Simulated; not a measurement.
# Atoms in Mo

Mo in the hexagonal space group P6/mmm, a = 2.729 Å and c = 2.467 Å. The picture shows the structure after relaxing cell and atoms with LDA.

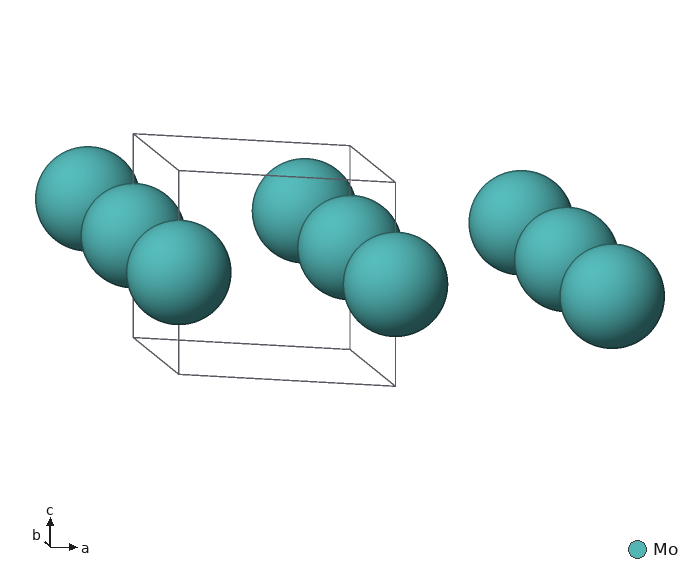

The frame is the conventional cell.

Each Mo has two Mo neighbours, 2.47 Å away, in a straight line. Six more follow at 2.73 Å.

The conventional cell holds 1 formula unit in 15.9 Å³, which makes a density of 10.02 g/cm³. This is not the usual form of Mo, which has the space group Im3̄m.

Run time: 4.1 s on 4 threads of Arm Neoverse V2, shared host (cell relaxation, LDA, Mo, 1 atom, k-mesh 15×15×16, cutoff 420 eV).
